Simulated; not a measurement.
# Charge state −2 of V_Ga-Bi_N in GaN (F-43m), part 2 of 2

How does the lattice of GaN (F-43m) respond to V_Ga-Bi_N at charge −2, and which states lie at the filling edge? The model is a cell of 54 host atoms with 1 site emptied and Bi put on another atom's site.

Plane-wave PAW DFT, r2SCAN; relaxation and single points of a defect supercell at fixed charge in a uniform background.

So far: Starting point; Relaxing the atoms, r2SCAN.

## (2) Relaxing the atoms, r2SCAN (continued)

Level of this step: plane-wave PAW DFT, r2SCAN; relaxation of all atoms of a defect supercell at fixed charge in a uniform background; PAW set soft_1.

The steps of the relaxation:

```tsv
step	energy less that of the first step (eV)	largest force component (eV/Å)
1	0.0000	13.8107
2	-8.6565	5.9622
3	-11.6001	3.5096
4	-12.9971	1.7150
5	-13.5554	1.1222
6	-13.8471	0.3659
7	-13.8917	0.0835
8	-13.8935	0.0347
9	-13.8938	0.0089
10	-13.8939	0.0060
11	-13.8939	0.0018
12	-13.8939	0.0011
13	-13.8939	0.0012
14	-13.8939	0.0022
15	-13.8927	0.0641
16	-13.8939	0.0026
17	-13.8939	0.0138
```

Relaxation step 15 was tried and not accepted.

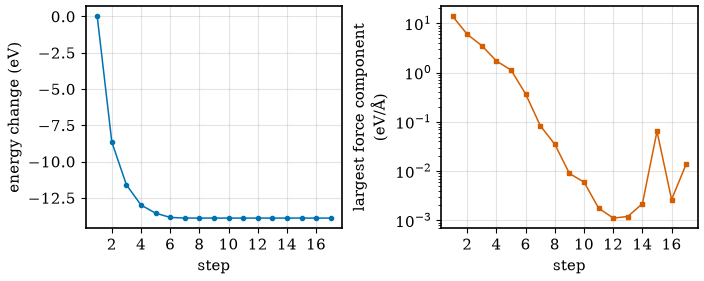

Energy and largest force along the relaxation.

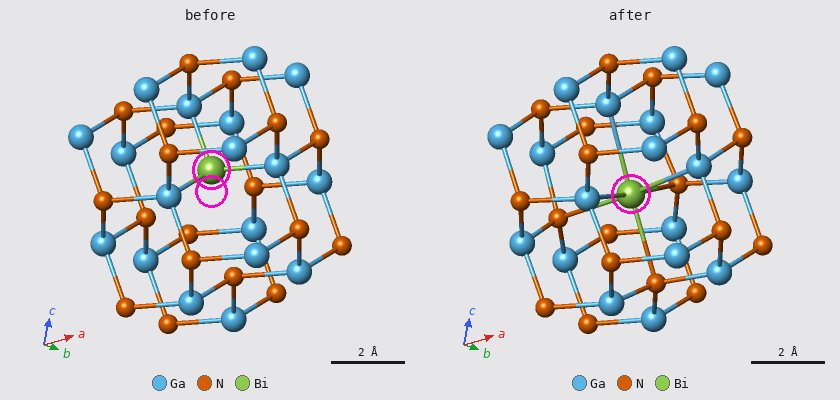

Before and after: the atoms that start within 5 Å of the centre. Bi30, which moves most, is ringed if it is among them. A ring with no atom in it marks the empty centre.

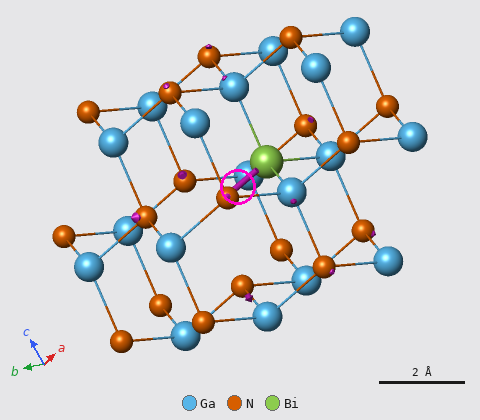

Displacements in the relaxation from the typed sites near the centre, exaggerated, the mean shift taken out; the longest in the cell stands for 1.10 Å. A ring marks the centre wherever it is empty.

The atoms that moved most (Å, from the sites as typed, ahead of the random displacement, the mean shift of all atoms taken out):

```tsv
atom	dx	dy	dz	length
Bi30	0.644	-0.635	0.622	1.098
N18	0.117	-0.118	-0.135	0.214
N34	-0.124	-0.096	0.099	0.186
N35	0.088	0.125	0.093	0.179
N26	0.030	0.081	-0.009	0.087
N45	-0.076	0.013	0.030	0.083
N47	-0.014	0.075	0.029	0.082
N28	-0.077	-0.026	-0.007	0.081
```

The largest force component ends at 0.0138 eV/Å, within the tolerance of 0.02 eV/Å. The energy fell by 13.89 eV, counted from the randomly displaced start.

Neighbours of the ideal centre at the end:

```tsv
atom	distance (Å)
Bi30	0.128
Ga46	2.478
Ga25	2.498
Ga29	2.505
N35	2.602
N34	2.619
N18	2.651
Ga52	3.320
Ga31	3.321
Ga50	3.325
Ga13	3.331
Ga33	3.331
Ga17	3.336
```

## (3) Single point on the relaxed structure

This run also reports how far each state near the gap is spread, and the spin density at the nuclei.

The input, qm2_M1.point/input.yaml:

```yaml
crystal:
  checkpoint: "../qm2_M1.relax.run"
  host: checkpoint
total_charge: -2
basis:
  ecutwfc: 500
  xc_grid: 2
hamiltonian:
  xc: r2scan
  pseudopotentials: { kind: paw, paw: { folder: soft_1 } }
kpoints:
  mp_grid: { grid: [2, 2, 2], shift: [0.5, 0.5, 0.5] }
magnetization:
  spin_polarized: true
  initial_magnetization: 1
  spin_locking: { lock_magnetization: hard }
scf:
  occupations: { method: fixed }
  max_iter: 80
output:
  forces: true
  eigenvalues: true
  charged_corrections:
    epsilon: 6.0
    static_epsilon: 10.56
    defect_position: [0.375, 0.541667, 0.708333]
  eigenstates: { localisation: true }
  populations: true
  efg: {}
checkpoint:
  read: "../qm2_M1.relax.run"
  write: "../qm2_M1.point.run"
  compress: false
  write_wavefunctions: false
  write_every: 100000
```

Started as:

```sh
> dft run input.yaml --threads 4 --pin off --max-ram 15073MiB --backend cpu --events-out ev --progress --plain --runs-dir out
```

Numbers of over 12 decimals in the logs are rounded to 6 here.

The log of the run:

```text
[...]
crystal.checkpoint: the structure is that of <dir>, a `relax` run, at its step 17: its result, under r2scan at a charge of -2 e; 53 atoms read, 0 with a starting moment; crystal.structure_sha256 for this input is
Bi: output.efg is read without spin–orbit coupling, which moves field gradients at and beside such atoms by some per cent and up to a factor of two; PAW files take it under magnetization.noncollinear and magnetization.spin_orbit
[...]
Crystal: 53 atoms, lattice volume = 614.353 Å³
Basis set: ecut = 500 eV, 15593 PW (Γ), exchange–correlation on 144×144×144 points (8 copies of the dense FFT grid, shifted against one another)
Bands: 296, of which v1, the nominal top of the filled ones, is band 243 counted from 1 (242 counted from 0)
Symmetry: 1 space group operations
[...]
k-points: 4 of 8 (time reversal used)
[...]
Stability of the state it starts from, as read at its close in the collinear treatment: not read, because the mixer in use, unlike msr1, does not test its closes by its own steps (another_mixer); its run was given moments
Starting moments: Σ|m| = 1 μB on 53 of 53 sites; this step starts from the density that it was given
[...]
SCF iter   1: F=—  HF=-120969.106665 eV  |F-HF|=—  |Δ(HF+E_count)|=         —  Δρ=5.29e-7 (↑5.29e-7 ↓5.28e-7)  dr2=4.62e-9  dr2_τ=2.54e-11  dr2_m=1.08e-11  M=1.000 μB ∫|m|=1.165 μB  β_m=1.20  ethr=3.02e-12  ⟨swp⟩=3.1  Hψ=5855  notcnv=0
[...]
SCF iter   2: F=-120969.106665 eV  HF=-120969.106665 eV  |F-HF|=2.36e-9  |Δ(HF+E_count)|=   2.14e-9  Δρ=4.16e-7 (↑4.13e-7 ↓4.16e-7)  dr2=2.94e-9  dr2_τ=1.50e-11  dr2_m=1.90e-12  M=1.000 μB ∫|m|=1.165 μB  ethr=1.00e-12  ⟨swp⟩=2.0  Hψ=4119  notcnv=0
SCF 1 converged in 2 iterations: F = -120969.106665 eV  dr2 = 2.94e-9
[...]
this state was not tested for a lower state beside it, because the mixer in use, unlike msr1, does not test its closes by its own steps (another_mixer; see scf.mixing.algorithm and scf.lower_state_search)
SCF converged after 2 iterations
Magnetization: 1.0000 μB (243.0000 up, 242.0000 down)
Absolute magnetization: 1.1617 μB (∫|ρ↑−ρ↓|, with the PAW one-centre terms)
[...]
Per-site moments (μB) at R_I (Å): [(-8.402773295702251e-6, 0.802633), (-0.000506782, 0.805168), (-3.0525943436303394e-5, 0.802576), [... 50 left out ...]
Free energy (F): -120969.106665 eV
[...]
Internal energy: -120969.106665 eV  (E = F + TS)
E sigma→0 (E₀):  -120969.106665 eV
Fermi energy:    11.860835 (↑ 11.762538, ↓ 11.860835) eV
[...]
--- Forces (eV/Å), atoms counted from 1 ---
  atom   1  Ga    -0.00119215    -0.00036645     0.00019927
  atom   2  N     -0.00054370     0.00030048     0.00101117
  [... 15 atoms left out ...]
  atom  18  N     -0.01240029     0.01363376     0.00294405
  [... 6 atoms left out ...]
  atom  25  Ga    -0.00024096    -0.00059630    -0.00357775
  [... 3 atoms left out ...]
  atom  29  Ga     0.00495488     0.00594928     0.00201830
  atom  30  Bi     0.00882881    -0.01379004     0.00574204
  atom  31  Ga    -0.00529058    -0.00369074    -0.00015920
  [... 2 atoms left out ...]
  atom  34  N      0.00375260     0.01098389    -0.00979750
  atom  35  N      0.00576453     0.00282432     0.00411359
  [... 10 atoms left out ...]
  atom  46  Ga    -0.00163105     0.00147203     0.00410591
  [... 3 atoms left out ...]
  atom  50  Ga    -0.00221382    -0.00015314     0.00609224
  [... 1 atom left out ...]
  atom  52  Ga    -0.00081896    -0.00360192    -0.00395121
  [... 1 atom left out ...]
  max |Σ_I F_I| component: 2.67e-3 eV/Å
--- PAW observables at the nuclei: V_zz in 10²¹ V/m², potentials from the cell's mean, atoms counted from 1 ---
  [... 34 lines on atoms farther from the defect left out ...]
  atom  18  N  V_zz =    -3.503934   η = 0.0339   by run symmetry: allowed
            electrostatic potential = -519.289809 V   contact ρ = 1413.102611 e/Å³   contact ρ_s (e/Å³): all electrons +0.394579, valence +0.524323
  [... 12 lines on atoms farther from the defect left out ...]
  atom  25  Ga V_zz =    -3.708758   η = 0.9230   by run symmetry: allowed
[...]
atom  29  Ga V_zz =    +3.631376   η = 0.9924   by run symmetry: allowed
[...]
atom  30  Bi V_zz =   +70.681426   η = 0.1362   by run symmetry: allowed
[...]
atom  31  Ga V_zz =    -3.843923   η = 0.4317   by run symmetry: allowed
[...]
atom  34  N  V_zz =    -3.002348   η = 0.0736   by run symmetry: allowed
[...]
atom  35  N  V_zz =    -2.798716   η = 0.0957   by run symmetry: allowed
[...]
atom  46  Ga V_zz =    -4.301038   η = 0.5127   by run symmetry: allowed
[...]
atom  50  Ga V_zz =    -3.964106   η = 0.4658   by run symmetry: allowed
[...]
atom  52  Ga V_zz =    -3.804193   η = 0.4731   by run symmetry: allowed
[...]
--- Charged-cell corrections in eV (Makov–Payne, q = -2.000 e, ε = 6.000 of the electrons, 10.560 with the ions) ---
[...]
E_corr1          = +1.630788  (monopole, q²α_M/2εL)
  F Makov-Payne    = n/a  (the rows are of the electrons' constant alone; dft place-levels tells what screens the charge)
[...]
--- Band table (eV; the first three rows and the last of 8) ---
[...]
[... further k-points left out ...]
--- Löwdin populations: 53 sites ---
  site symbol       q [e]    m [muB]
     0     Ga     12.1879    -0.0002
     1      N      5.8251    -0.0005
  [... 15 atoms left out ...]
    17      N      5.8753     0.1194
  [... 6 atoms left out ...]
    24     Ga     12.5265     0.0833
  [... 3 atoms left out ...]
    28     Ga     12.5240     0.0940
    29     Bi     14.4041     0.1838
    30     Ga     12.2009    -0.0036
  [... 2 atoms left out ...]
    33      N      5.8663     0.1477
    34      N      5.8650     0.1377
  [... 10 atoms left out ...]
    45     Ga     12.5428     0.0546
  [... 3 atoms left out ...]
    49     Ga     12.2019    -0.0048
  [... 1 atom left out ...]
    51     Ga     12.2015    -0.0044
  [... 1 atom left out ...]
  spilling = 0.001884 (of n_electrons = 485.000000)
```

Run time: 94 s. Hardware: 4 threads of Arm Neoverse V2, shared host; peak memory 4.8 GiB.

From eigenstates.tsv, first k-point; energies on the run's zero. The participation number counts the atoms that a state is spread over, of 53; bands count from 0.

```tsv
spin	band	energy (eV)	occupation	participation	largest share on	share
down	236	9.260	1.00	11.6	N35	0.24
down	237	9.332	1.00	28.2	N18	0.06
down	238	9.446	1.00	30.6	N35	0.08
down	239	9.636	1.00	10.5	N18	0.19
down	240	11.414	1.00	11.0	Bi30	0.19
down	241	11.861	1.00	9.9	Bi30	0.21
down	242	12.307	0.00	11.0	Bi30	0.18
down	243	12.706	0.00	50.2	N35	0.03
down	244	14.219	0.00	47.4	Ga46	0.04
down	245	14.241	0.00	46.7	Ga25	0.04
down	246	14.295	0.00	48.1	Ga29	0.04
up	237	9.266	1.00	22.9	N18	0.10
up	238	9.418	1.00	31.6	N35	0.06
up	239	9.520	1.00	15.6	N18	0.14
up	240	11.176	1.00	10.1	Bi30	0.19
up	241	11.642	1.00	9.8	Bi30	0.22
up	242	11.762	1.00	10.1	Bi30	0.18
up	243	12.666	0.00	51.1	N10	0.03
up	244	14.166	0.00	45.1	Ga25	0.05
up	245	14.188	0.00	45.7	Ga25	0.04
up	246	14.284	0.00	48.1	Ga29	0.04
up	247	14.332	0.00	47.3	Ga3	0.03
```

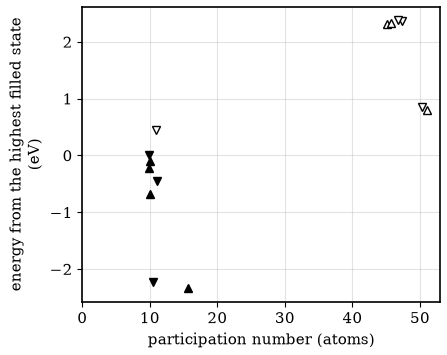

States next to the filling edge at the first k-point: energy against spread. Filled marks are occupied, open marks empty; triangles up and down are the spins.

Valence electrons by atom (Löwdin), nearest atoms first, with the excess over far atoms of the same element, which can also hold differences between inequivalent host sites (the log counts sites from 0):

```tsv
atom	distance from the centre (Å)	electrons	excess
Bi30	0.13	14.404	-
Ga46	2.48	12.543	0.352
Ga25	2.50	12.526	0.336
Ga29	2.51	12.524	0.333
N35	2.60	5.865	0.039
N34	2.62	5.866	0.040
N18	2.65	5.875	0.049
Ga52	3.32	12.201	0.011
```

The largest moments in the atoms' spheres: N34 0.12, N35 0.11, Bi30 0.10, N18 0.09, N20 0.04, N41 0.04 μB.

Contact couplings A = (2/3) μ0 ge μB gN μN ρs / (2S h), for each element's most abundant magnetic isotope:

```tsv
atom	isotope	distance from the centre (Å)	contact spin density (e/Å³)	A (MHz)
Bi30	209Bi	0.13	106	11432.6
Ga29	69Ga	2.51	1.81	288.1
Ga25	69Ga	2.50	1.41	224.5
Ga46	69Ga	2.48	0.571	91.0
Ga5	69Ga	3.99	-0.197	-31.4
N35	14N	2.60	0.621	29.8
N34	14N	2.62	0.569	27.2
Ga33	69Ga	3.33	-0.152	-24.3
Ga50	69Ga	3.32	-0.151	-24.1
Ga52	69Ga	3.32	-0.148	-23.6
```

From the caveats of place-levels on the r2SCAN run of this state at a 2×2×2 shifted mesh, each cut to its opening words:

- charge −2 (1 μB): it parts from the run at its places by a charge that spreads by about 1.4 Å along one vector (1.3 Å or more is wide), by its potential at epsilon 6, taken for [...]
- charge −2 (1 μB): a band-filling correction moves a carrier to the host's band edge, which changes its energy by -0.479 eV
- charge −2 (1 μB): its alignment with the host at atomic sites is doubtful: the mean over the far sites moves by +0.0545 eV from their farther parts to their nearer, more than [...]
- charge −2 (1 μB): its displacements don't fall off away from the defect: farther atoms stand 0.025 Å off the host's places
- charge −2 (1 μB): filled levels lie above empty ones at the fixed electron count
- charge −2 (1 μB): flagged: stability check not made

## (4) Outcome

```json
{
 "charge": "−2",
 "total moment": "1.00 μB, locked in the input",
 "energy gained in the first finished relaxation of this state as set up": "13.89 eV, from the randomly displaced start",
 "largest displacement from the ideal sites": "1.10 Å",
 "atoms nearest to the centre": "Bi 0.13, Ga 2.48, Ga 2.50, Ga 2.51, N 2.60, N 2.62, N 2.65 Å",
 "states at the filling edge": "highest filled above lowest empty",
 "largest moment in an atom's sphere": "0.12 μB on N34; 1 other comes within a tenth of that"
}
```

At charge −2 the cell relaxes by 13.89 eV from its start (a figure that depends in part on that start) in its first finished relaxation; after the last one (r2SCAN) atoms stand up to 1.10 Å from the ideal sites. place-levels (r2SCAN) holds charge −2 at 1 μB, and puts (−1/−2) at 2.53 eV (with band filling) (no change of the lowest state) and (−2/−3) at 2.17 eV (with band filling) (no change of the lowest state) above the valence top, with a gap of 2.17 eV. The energy fell by 13.894 eV from the randomly displaced start; against the sites as typed, Bi30 ends farthest off, by 1.10 Å, once the mean shift is taken out. Against a neutral run at the same places, place-levels reads the difference in charge as wide (1.40 Å where it is widest against the cell, wide from 1.35 Å); the carrier so read can be that of either run. Under r2SCAN at a 2×2×2 shifted mesh, the highest filled level lies above the lowest empty one, over k-points or spin channels, which fixed occupations don't describe. Under r2SCAN at a 2×2×2 shifted mesh, the place-levels run that reads this state adds a band-filling term of -0.48 eV, which it does where it finds carriers beyond a band edge of the host. Limits: r2SCAN makes the gap too small and tends to spread out bound carriers; spin–orbit coupling, which can matter with heavy atoms, is left out.

[Logs are printed without paths, hosts, clocks, repeated set-up lines and the standing remarks that a program may print on its own settings, such as how far it seeks lower states.]

[Hosts, paths, dates, database ids (printed as entryN), source tags and the programs' standing remarks are cut or masked in the printed files.]

[A defect's name tells the site on which it was built; relaxed atoms can leave that site.]

[For some hosts the program warned that the k-mesh of the response run may be too coarse for force constants and the static dielectric constant; such warnings are not shown here.]
